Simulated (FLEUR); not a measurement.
System: SiOs, space group Pm-3m (No. 221).

Structure:
```xyz
2
Lattice="2.9378 0.0000 0.0000 0.0000 2.9378 0.0000 0.0000 0.0000 2.9378" Properties=species:S:1:pos:R:3 pbc="T T T"
Os    0.0000    0.0000    0.0000
Si    1.4689    1.4689    1.4689
```

Calculation (FLEUR MaX-R8.1 (patched build s14)): all-electron LAPW DFT, collinear spins; energies at scaled volumes of the given cell, shape and fractions fixed, counted from the fit's minimum, third-order Birch-Murnaghan fit. Level: PBE, collinear spin. Hubbard U: Os d 6 eV.

```
         setting                         value
          k mesh                         9×9×9
     occupations                      Gaussian
  smearing width                        0.2 eV
      potentials                  all electron
program settings  basis FLAPW, kmax 3.5 1/bohr
```

What does the calculation give for the energy against volume? The volume takes the values 11.92, 12.17, 12.68, 13.18, 13.44 Å³/atom.

A third-order Birch–Murnaghan fit gives V0 = 13.29 Å³/atom, B0 = 257 GPa and B′ = 5.0. The energy is 141 meV/atom at volume 11.92 Å³/atom and 1 meV/atom at 13.44 Å³/atom; the lowest computed point is at volume 13.18 Å³/atom (1 meV/atom), and no other minimum shows.

| volume (Å³/atom) | energy (meV/atom) |
| --- | --- |
| 11.92 | 141 |
| 12.17 | 90 |
| 12.68 | 24 |
| 13.18 | 1 |
| 13.44 | 1 |

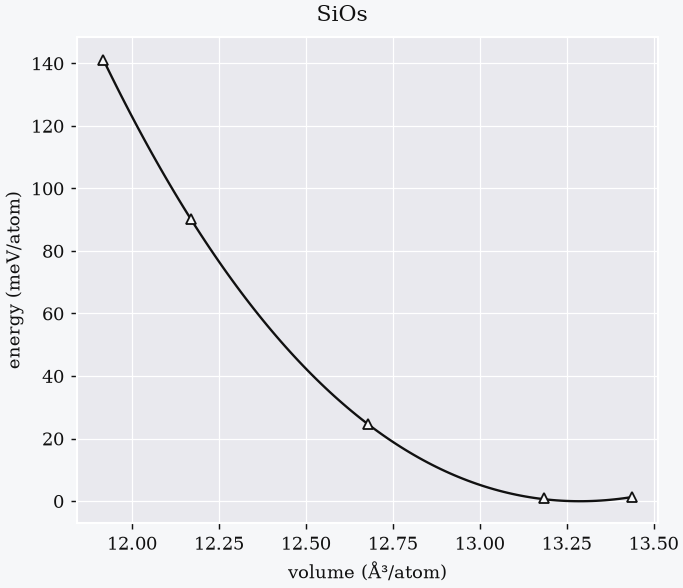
